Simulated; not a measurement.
# Infrared spectrum of SiO₂ from first principles

SiO₂, trigonal, space group P3₂21 (No. 154), a = 4.917 Å and c = 5.423 Å. Zone-centre modes computed with PBE+D3(BJ) by linear response (a plane-wave cutoff of 420 eV and 6 × 6 × 4 k-points), at the computed lattice constants. Each line is drawn with a width of 12 cm⁻¹, chosen for the plot; the lines are those of transverse modes, and the longitudinal ones of polar modes lie higher.

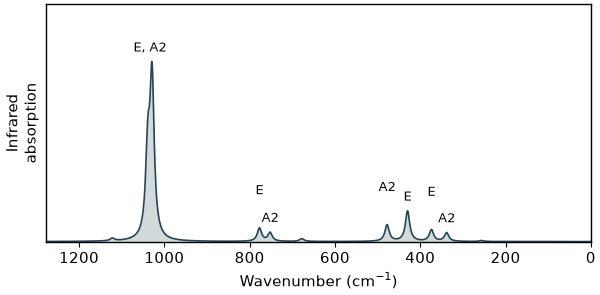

The primitive cell has nine atoms, so there are 24 optical modes at the zone centre; they fall on 16 frequencies. In the infrared spectrum the E mode at 1028.8 cm⁻¹ is the strongest.

| frequency (cm⁻¹) | modes | symmetry | infrared (strongest = 100) |
| --- | --- | --- | --- |
| 127.8 | 2 | E | 0 |
| 219.0 | 1 | A1 | 0 |
| 256.0 | 2 | E | 0.6 |
| 336.1 | 1 | A1 | 0 |
| 338.1 | 1 | A2 | 5.5 |
| 373.7 | 2 | E | 7.3 |
| 429.7 | 2 | E | 19 |
| 450.8 | 1 | A1 | 0 |
| 477.7 | 1 | A2 | 10 |
| 677.4 | 2 | E | 1.8 |
| 752.0 | 1 | A2 | 5.5 |
| 776.9 | 2 | E | 8.4 |
| 1028.8 | 2 | E | 100 |
| 1038.7 | 1 | A2 | 52 |
| 1047.5 | 1 | A1 | 0 |
| 1121.9 | 2 | E | 1.7 |

Cost of the run (DFPT phonons, PBE+D3(BJ), SiO2, 9 atoms, k-mesh 6×6×4, cutoff 420 eV): 4.2 min of wall time on 4 threads of Intel Xeon at 2.50GHz (Skylake/Cascade Lake), shared host.
